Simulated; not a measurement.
The compound is SrMoO3 (Pm-3m).

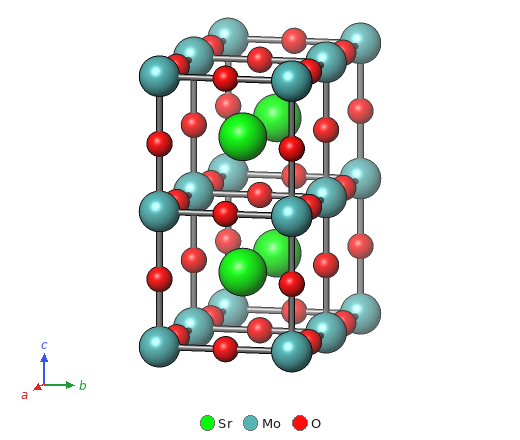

The structure (strontium green, molybdenum teal, oxygen red). 2×1×2 cells are drawn. Some periodic images of atoms are drawn too.

It takes space group Pm-3m (No. 221, cubic). Conventional cell: a = 4.081 Å, b = 4.081 Å, c = 4.081 Å, α = 90.00°, β = 90.00°, γ = 90.00°. Nearest to Sr lie 12 O at 2.89 Å. Mo has 6 O at 2.04 Å nearest. Nearest to O lie 2 Mo at 2.04 Å and 4 Sr at 2.89 Å. Farther neighbours and most contacts between anions are not listed.

```xyz
5
Lattice="-4.0806 0.0000 0.0000 0.0000 0.0000 -4.0806 0.0000 -4.0806 0.0000" Properties=species:S:1:pos:R:3 pbc="T T T"
Sr   -2.0403   -2.0403   -2.0403
Mo    0.0000    0.0000    0.0000
O    -2.0403    0.0000    0.0000
O     0.0000    0.0000   -2.0403
O     0.0000   -2.0403    0.0000
```

The cell and positions are those that the Materials Project relaxed with its own functionals (PBE, PBE+U or r2SCAN), kept fixed. The program's search for lower electronic states was switched off, so nothing shows that the state found is the lowest. PAW set soft_2, made with PBE.

A constrained-RPA run (non-magnetic LDA; Mo t2g, bands v1 to c2, 6×6×6 mesh, medium accuracy) builds 3 functions on bands 3.3 eV wide, with 2.0 electrons in the window. The bare on-site interaction is 11.6 eV and the bare J 0.41 eV.

Q: Estimate U, U′ and J.

On the Mo t2g shell, U = 2.95 eV (25 % of the bare value), U′ = 2.34 eV, J = 0.29 eV.

The parent state is non-magnetic and the interaction static (zero frequency); U depends on the window and the orbitals, so it belongs to this model alone.

The run (SCF and constrained RPA, LDA, SrMoO3, 5 atoms, k-mesh 6×6×6, cutoff 420 eV, screening k-mesh 6×6×6) took 74 s on 8 threads of Arm Neoverse V2, shared host.

[Paths, hosts, dates, memory and timing lines, banners, echoed tables and standing remarks are left out of the program output.]

[Logs are printed without paths, hosts, clocks, repeated set-up lines and the standing remarks that a program may print on its own settings, such as how far it seeks lower states.]

[Runs of the session that timed out or met a known fault of the program may be left out.]

[Hosts, paths, dates, database ids (printed as entryN), source tags and the programs' standing remarks are cut or masked in the printed files.]
